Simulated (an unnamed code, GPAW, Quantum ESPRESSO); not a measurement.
# GaN: valence-band photoemission, part 6 of 8

Wanted: projected DOS of GaN, weighted into photoemission and X-ray emission spectra, at several levels of theory.

unnamed code, Quantum ESPRESSO 7.5 and GPAW 26.7.0; DFT, PBEsol, plane-wave PAW, default files, scalar-relativistic (the session's first sound run).

So far. Step 4 (With LDA): At this level the gap is 1.73 eV on the path. Step 5 (Quantum ESPRESSO: self-consistent run): At this level the gap is 1.68 eV on the k-mesh of the self-consistent run, which can miss the band edges.

## (8) Quantum ESPRESSO: bands

Level of this step: DFT, PBEsol, plane waves, ultrasoft GBRV pseudopotentials, scalar-relativistic (Quantum ESPRESSO).

The bands are solved at chosen points on the fixed potential.

The input, bands.in:

```
&control
  calculation = 'bands'
  prefix = 'pes'
  outdir = './tmp'
  pseudo_dir = './pp'
  verbosity = 'high'
/
&system
  ibrav = 0
  nat = 2
  ntyp = 2
  ecutwfc = 40.0
  ecutrho = 200.0
  occupations = 'smearing'
  nbnd = 20
  smearing = 'fd'
  degauss = 0.00147
/
&electrons
  conv_thr = 2e-09
  mixing_beta = 0.5
  electron_maxstep = 120
  diago_full_acc = .true.
/
ATOMIC_SPECIES
Ga 69.7230 ga_pbesol_v1.4.uspp.F.UPF
N 14.0070 n_pbesol_v1.2.uspp.F.UPF
CELL_PARAMETERS angstrom
 0.000000000 2.253500607 2.253500607
 2.253500607 0.000000000 2.253500607
 2.253500607 2.253500607 0.000000000
ATOMIC_POSITIONS crystal
Ga 0.000000000 0.000000000 0.000000000
N 0.250000000 0.250000000 0.250000000
K_POINTS crystal
92
 0.00000000 0.00000000 0.00000000 1
 -0.03333333 -0.03333333 0.00000000 1
 -0.06666667 -0.06666667 0.00000000 1
 -0.10000000 -0.10000000 0.00000000 1
 -0.13333333 -0.13333333 0.00000000 1
 -0.16666667 -0.16666667 0.00000000 1
 ! [... 84 more points ...]
 -0.50000000 -0.48333333 0.01666667 1
 -0.50000000 -0.50000000 0.00000000 1
```

The run is started by

```
OMP_NUM_THREADS=1 mpirun -n 4 pw.x -nk 4 -in bands.in > bands.out
```

The log of the run:

```text
[banner, memory and clock lines left out]
Program PWSCF v.7.5 starts

          URL

     Atomic positions and unit cell read from directory:
     ./tmp/pes.save/

     Message from routine setup:
     using ibrav=0 with symmetry is DISCOURAGED, use correct ibrav instead

     G-vector sticks info

     bravais-lattice index     =            0
     lattice parameter (alat)  =       6.0224  a.u.
     unit-cell volume          =     154.4542 (a.u.)^3
     number of atoms/cell      =            2
     number of atomic types    =            2
     number of electrons       =        24.00
     number of Kohn-Sham states=           20
     kinetic-energy cutoff     =      40.0000  Ry
     charge density cutoff     =     200.0000  Ry
     Exchange-correlation= SLA  PW   PSX  PSC
                           (   1   4  10   8   0   0   0)

     celldm(1)=   6.022427  celldm(2)=   0.000000  celldm(3)=   0.000000
     celldm(4)=   0.000000  celldm(5)=   0.000000  celldm(6)=   0.000000

     crystal axes: (cart. coord. in units of alat)
               a(1) = (   0.000000   0.707107   0.707107 )
               a(2) = (   0.707107   0.000000   0.707107 )
               a(3) = (   0.707107   0.707107   0.000000 )

     reciprocal axes: (cart. coord. in units 2 pi/alat)
               b(1) = ( -0.707107  0.707107  0.707107 )
               b(2) = (  0.707107 -0.707107  0.707107 )
               b(3) = (  0.707107  0.707107 -0.707107 )

     PseudoPot. # 1 for Ga read from file:
     ./pp/ga_pbesol_v1.4.uspp.F.UPF
     Pseudo is Ultrasoft + core correction, Zval = 19.0
     Generated by new atomic code, or converted to UPF format
     Using radial grid of  871 points,  6 beta functions with:
                l(1) =   0
                l(2) =   0
                l(3) =   1
                l(4) =   1
                l(5) =   2
                l(6) =   2
     Q(r) pseudized with  8 coefficients,  rinner =    1.250   1.250   1.250
                                                       1.250   1.250

     PseudoPot. # 2 for N  read from file:
     ./pp/n_pbesol_v1.2.uspp.F.UPF
     Pseudo is Ultrasoft + core correction, Zval =  5.0
     Generated by new atomic code, or converted to UPF format
     Using radial grid of  729 points,  4 beta functions with:
                l(1) =   0
                l(2) =   0
                l(3) =   1
                l(4) =   1
     Q(r) pseudized with  8 coefficients,  rinner =    0.900   0.900   0.900

     atomic species   valence    mass     pseudopotential
     Ga               19.00    69.72300     Ga( 1.00)
     N                 5.00    14.00700     N ( 1.00)

     24 Sym. Ops. (no inversion) found

                                    s                        frac. trans.

      isym =  1     identity

 cryst.   s( 1) = (     1          0          0      )
                  (     0          1          0      )
                  (     0          0          1      )

 cart.    s( 1) = (  1.0000000 -0.0000000  0.0000000 )
                  ( -0.0000000  1.0000000  0.0000000 )
                  ( -0.0000000  0.0000000  1.0000000 )

      isym =  2     180 deg rotation - cart. axis [0,0,1]

 cryst.   s( 2) = (     0          1         -1      )
                  (     1          0         -1      )
                  (     0          0         -1      )

 cart.    s( 2) = ( -1.0000000  0.0000000  0.0000000 )
                  (  0.0000000 -1.0000000  0.0000000 )
                  (  0.0000000 -0.0000000  1.0000000 )

      isym =  3     180 deg rotation - cart. axis [0,1,0]

 cryst.   s( 3) = (     0         -1          1      )
                  (     0         -1          0      )
                  (     1         -1          0      )

 cart.    s( 3) = ( -1.0000000 -0.0000000 -0.0000000 )
                  (  0.0000000  1.0000000 -0.0000000 )
                  (  0.0000000  0.0000000 -1.0000000 )

      isym =  4     180 deg rotation - cart. axis [1,0,0]

 cryst.   s( 4) = (    -1          0          0      )
                  (    -1          0          1      )
                  (    -1          1          0      )

 cart.    s( 4) = (  1.0000000  0.0000000 -0.0000000 )
                  ( -0.0000000 -1.0000000 -0.0000000 )
                  ( -0.0000000 -0.0000000 -1.0000000 )

      isym =  5     120 deg rotation - cart. axis [-1,-1,-1]

 cryst.   s( 5) = (     0          0          1      )
[...]
cart.    s( 5) = (  0.0000000  1.0000000 -0.0000000 )
[...]
isym =  6     120 deg rotation - cart. axis [-1,1,1]

 cryst.   s( 6) = (     1         -1          0      )
[...]
cart.    s( 6) = ( -0.0000000 -1.0000000 -0.0000000 )
[...]
isym =  7     120 deg rotation - cart. axis [1,1,-1]

 cryst.   s( 7) = (    -1          1          0      )
[...]
cart.    s( 7) = ( -0.0000000  1.0000000  0.0000000 )
[...]
isym =  8     120 deg rotation - cart. axis [1,-1,1]

 cryst.   s( 8) = (     0          0         -1      )
[...]
cart.    s( 8) = (  0.0000000 -1.0000000  0.0000000 )
[...]
isym =  9     120 deg rotation - cart. axis [1,1,1]

 cryst.   s( 9) = (     0          1          0      )
[...]
cart.    s( 9) = ( -0.0000000  0.0000000  1.0000000 )
[...]
isym = 10     120 deg rotation - cart. axis [-1,1,-1]

 cryst.   s(10) = (    -1          0          1      )
[...]
cart.    s(10) = (  0.0000000 -0.0000000  1.0000000 )
[...]
isym = 11     120 deg rotation - cart. axis [1,-1,-1]

 cryst.   s(11) = (     1          0         -1      )
[...]
cart.    s(11) = (  0.0000000  0.0000000 -1.0000000 )
[...]
isym = 12     120 deg rotation - cart. axis [-1,-1,1]

 cryst.   s(12) = (     0         -1          0      )
[...]
cart.    s(12) = ( -0.0000000 -0.0000000 -1.0000000 )
[...]
isym = 13     inv. 180 deg rotation - cart. axis [1,1,0]

 cryst.   s(13) = (     1          0         -1      )
[...]
cart.    s(13) = (  0.0000000 -1.0000000  0.0000000 )
[...]
isym = 14     inv. 180 deg rotation - cart. axis [1,-1,0]

 cryst.   s(14) = (     0          1          0      )
[...]
cart.    s(14) = ( -0.0000000  1.0000000  0.0000000 )
[...]
isym = 15     inv.  90 deg rotation - cart. axis [0,0,-1]

 cryst.   s(15) = (     0         -1          0      )
[...]
cart.    s(15) = ( -0.0000000 -1.0000000 -0.0000000 )
[...]
Davidson diagonalization with overlap

     Computing kpt #:     1  of    23 on this pool

     Computing kpt #:     2  of    23 on this pool

     Computing kpt #:     3  of    23 on this pool

     Computing kpt #:     4  of    23 on this pool

     Computing kpt #:     5  of    23 on this pool

     Computing kpt #:     6  of    23 on this pool

     Computing kpt #:     7  of    23 on this pool

     Computing kpt #:     8  of    23 on this pool

     Computing kpt #:     9  of    23 on this pool

     Computing kpt #:    10  of    23 on this pool

     Computing kpt #:    11  of    23 on this pool

     Computing kpt #:    12  of    23 on this pool

     Computing kpt #:    13  of    23 on this pool

     Computing kpt #:    14  of    23 on this pool

     Computing kpt #:    15  of    23 on this pool

     Computing kpt #:    16  of    23 on this pool

     Computing kpt #:    17  of    23 on this pool

     Computing kpt #:    18  of    23 on this pool

     Computing kpt #:    19  of    23 on this pool

     Computing kpt #:    20  of    23 on this pool

     Computing kpt #:    21  of    23 on this pool

     Computing kpt #:    22  of    23 on this pool

     Computing kpt #:    23  of    23 on this pool

     ethr =  8.33E-12,  avg # of iterations = 33.6

     End of band structure calculation

          k = 0.0000 0.0000 0.0000 (   645 PWs)   bands (ev):

   -81.7937 -81.7937 -81.7937  -5.2330  -2.7124  -2.7124  -2.7124  -2.3854
    -2.3854  10.6959  10.6959  10.6959  12.3800  20.9077  20.9077  20.9077
    28.0724  29.3265  29.3265  29.3265

          k =-0.0000-0.0000-0.0471 (   645 PWs)   bands (ev):

   -81.7938 -81.7938 -81.7938  -5.2157  -2.7095  -2.7095  -2.7090  -2.3868
    -2.3846  10.5081  10.6582  10.6582  12.5732  20.7972  20.9457  20.9457
    28.1019  28.5966  29.4047  29.4047

          k =-0.0000-0.0000-0.0943 (   645 PWs)   bands (ev):

   -81.7938 -81.7938 -81.7938  -5.1645  -2.7007  -2.7007  -2.6982  -2.3906
    -2.3821  10.0899  10.5484  10.5484  13.0046  20.4942  21.0573  21.0573
    27.1152  28.8137  29.6380  29.6380

          k = 0.0000 0.0000-0.1414 (   657 PWs)   bands (ev):

   -81.7941 -81.7941 -81.7941  -5.0824  -2.6863  -2.6863  -2.6784  -2.3959
    -2.3780   9.5940  10.3755  10.3755  13.5127  20.0614  21.2356  21.2356
    25.9146  29.5182  30.0230  30.0230

          k = 0.0000 0.0000-0.1886 (   665 PWs)   bands (ev):

   -81.7945 -81.7943 -81.7943  -4.9740  -2.6668  -2.6668  -2.6479  -2.4001
    -2.3726   9.0752  10.1525  10.1525  14.0264  19.5620  21.4717  21.4717
    24.8000  30.4049  30.5537  30.5537

          k =-0.0000-0.0000-0.2357 (   665 PWs)   bands (ev):

   -81.7946 -81.7944 -81.7944  -4.8466  -2.6427  -2.6427  -2.6072  -2.3963
    -2.3660   8.5517   9.8943   9.8943  14.5017  19.0477  21.7551  21.7551
    23.8166  30.9975  31.2224  31.2224

          k = 0.0000 0.0000-0.2828 (   653 PWs)   bands (ev):

   -81.7945 -81.7942 -81.7942  -4.7095  -2.6148  -2.6148  -2.5674  -2.3653
    -2.3585   8.0298   9.6158   9.6158  14.8920  18.5643  22.0756  22.0756
    22.9949  31.2897  32.0195  32.0195

          k = 0.0000 0.0000-0.3300 (   649 PWs)   bands (ev):

   -81.7945 -81.7942 -81.7942  -4.5734  -2.5841  -2.5841  -2.5489  -2.3505
    -2.2786   7.5119   9.3308   9.3308  15.1412  18.1596  22.3603  22.4229
    22.4229  31.6345  32.6909  32.9335

          k =-0.0000-0.0000-0.3771 (   649 PWs)   bands (ev):

[...]
22.7867  32.0312  32.9244  33.9491

          k =-0.0000-0.0000-0.4243 (   652 PWs)   bands (ev):

[...]
23.1557  32.4780  33.0228  35.0400

          k =-0.0000-0.0000-0.4714 (   644 PWs)   bands (ev):

[...]
23.5167  32.9716  32.9992  36.1282

          k = 0.0000 0.0000-0.5185 (   660 PWs)   bands (ev):

[...]
23.8534  32.8777  33.5050  36.8431

          k = 0.0000 0.0000-0.5657 (   664 PWs)   bands (ev):

[...]
24.1475  32.7041  34.0634  36.7575

          k = 0.0000 0.0000-0.6128 (   664 PWs)   bands (ev):

[...]
24.3785  32.5318  34.6126  36.4617

          k =-0.0000-0.0000-0.6600 (   668 PWs)   bands (ev):

[...]
24.5268  32.4075  35.0691  36.2422

          k = 0.0000 0.0000-0.7071 (   652 PWs)   bands (ev):

[...]
24.5781  32.3624  35.2635  36.1642

          k = 0.0118 0.0118-0.7071 (   652 PWs)   bands (ev):

[...]
k = 0.0236 0.0236-0.7071 (   652 PWs)   bands (ev):

[...]
k = 0.0354 0.0354-0.7071 (   652 PWs)   bands (ev):

[...]
k = 0.0471 0.0471-0.7071 (   660 PWs)   bands (ev):

[...]
k = 0.0589 0.0589-0.7071 (   660 PWs)   bands (ev):

[...]
k = 0.0707 0.0707-0.7071 (   660 PWs)   bands (ev):

[...]
k = 0.0825 0.0825-0.7071 (   660 PWs)   bands (ev):

[...]
k = 0.0943 0.0943-0.7071 (   660 PWs)   bands (ev):

[...]
k = 0.5303-0.0000-0.5303 (   670 PWs)   bands (ev):

[...]
k = 0.4950-0.0000-0.4950 (   670 PWs)   bands (ev):

[...]
k = 0.3889-0.0000-0.3889 (   668 PWs)   bands (ev):

[...]
k = 0.3182-0.0000-0.3182 (   654 PWs)   bands (ev):

[...]
k = 0.2828-0.0000-0.2828 (   648 PWs)   bands (ev):

[...]
k = 0.2475-0.0000-0.2475 (   648 PWs)   bands (ev):

[...]
k = 0.1414-0.0000-0.1414 (   658 PWs)   bands (ev):

[...]
k = 0.0707-0.0000-0.0707 (   650 PWs)   bands (ev):

[...]
k = 0.0354-0.0000-0.0354 (   645 PWs)   bands (ev):

[...]
k = 0.0000 0.0000 0.0000 (   645 PWs)   bands (ev):

[...]
k = 0.3300-0.0000-0.7071 (   674 PWs)   bands (ev):

[...]
k = 0.2828-0.0000-0.7071 (   670 PWs)   bands (ev):

[...]
k = 0.2593-0.0000-0.7071 (   670 PWs)   bands (ev):

[...]
k = 0.2357-0.0000-0.7071 (   674 PWs)   bands (ev):

[...]
k = 0.2121-0.0000-0.7071 (   670 PWs)   bands (ev):

[...]
k = 0.1886-0.0000-0.7071 (   666 PWs)   bands (ev):

[...]
k = 0.1650 0.0000-0.7071 (   666 PWs)   bands (ev):

[...]
24.9834  32.6906  33.1121  35.1969

          k = 0.1414 0.0000-0.7071 (   662 PWs)   bands (ev):

[...]
24.8763  32.9501  33.2693  35.2191

          k = 0.1179 0.0000-0.7071 (   662 PWs)   bands (ev):

[...]
24.7852  32.7963  33.8613  35.2341

          k = 0.0943 0.0000-0.7071 (   662 PWs)   bands (ev):

[...]
24.7106  32.6559  34.4554  35.2446

          k = 0.0707 0.0000-0.7071 (   662 PWs)   bands (ev):

   -81.7960 -81.7949 -81.7947  -4.1125  -2.6228  -2.4179  -2.4033  -2.3113
    -0.6659   4.5415   7.8529   7.8686  14.1511  17.4010  22.2182  24.2505
    24.6525  32.5354  35.0349  35.2523

          k = 0.0471 0.0000-0.7071 (   654 PWs)   bands (ev):

   -81.7957 -81.7947 -81.7947  -4.1127  -2.6258  -2.4102  -2.4035  -2.3091
    -0.6817   4.5240   7.9116   7.9193  14.0267  17.3159  22.2421  24.4290
    24.6112  32.4421  35.2582  35.5691

          k = 0.0236 0.0000-0.7071 (   650 PWs)   bands (ev):

   -81.7957 -81.7946 -81.7945  -4.1127  -2.6277  -2.4054  -2.4037  -2.3078
    -0.6914   4.5134   7.9487   7.9507  13.9500  17.2636  22.2566  24.5403
    24.5864  32.3828  35.2622  35.9904

          k = 0.0000 0.0000-0.7071 (   652 PWs)   bands (ev):

   -81.7957 -81.7946 -81.7946  -4.1128  -2.6283  -2.4038  -2.4038  -2.3074
    -0.6948   4.5098   7.9614   7.9614  13.9241  17.2459  22.2614  24.5781
    24.5781  32.3624  35.2635  36.1642

     XML data file, pseudopotentials, collected wavefunctions

```

Numbers from this step:

```yaml
gap_on_the_path: 1.684 eV
least_direct_gap_on_the_path: 1.684 eV
```

Electronic bands along the path, in eV, zero at the valence-band maximum; v1 is the highest filled band, c1 the lowest empty one:

| point | v4 | v3 | v2 | v1 | c1 |
| --- | --- | --- | --- | --- | --- |
| Γ | -13.08 | 0.00 | 0.00 | 0.00 | 1.68 |
| X | -11.39 | -6.19 | -2.73 | -2.73 | 3.23 |
| U | -11.22 | -5.93 | -4.31 | -2.20 | 4.88 |
| jump to K | -11.22 | -5.93 | -4.31 | -2.20 | 4.88 |
| Γ | -13.08 | 0.00 | 0.00 | 0.00 | 1.68 |
| L | -11.82 | -7.12 | -0.98 | -0.98 | 4.56 |
| W | -11.10 | -5.75 | -3.74 | -3.70 | 6.11 |
| X | -11.39 | -6.19 | -2.73 | -2.73 | 3.23 |

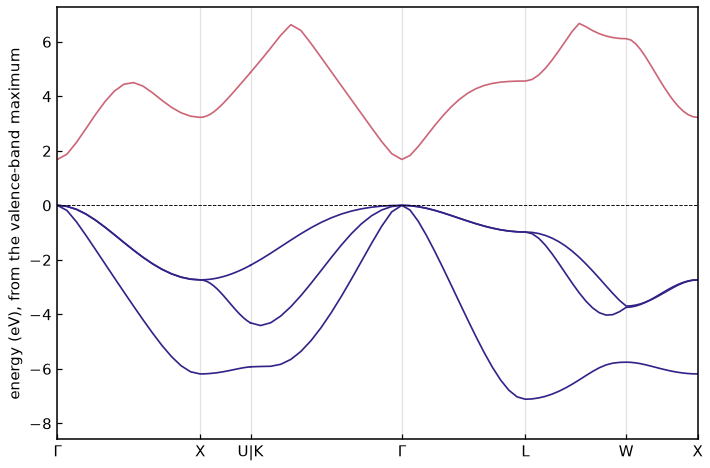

Electronic bands along the path; lines of filled and empty bands in two colours.

On this path the gap is direct, 1.68 eV, with the valence top at Γ and the conduction bottom at Γ.

[end of part 6 of 8]

[Logs are printed without paths, hosts, clocks, repeated set-up lines and the standing remarks that a program may print on its own settings, such as how far it seeks lower states.]

[Hosts, paths, dates, database ids (printed as entryN), source tags and the programs' standing remarks are cut or masked in the printed files.]

[Maps of the electrostatic potential energy from the unnamed code leave out the sawtooth potential of an applied field or a dipole correction, so their vacuum need not be flat; work functions include it.]

[Peak lists hold at most the 14 tallest peaks of each spectrum; further lines can be left out.]
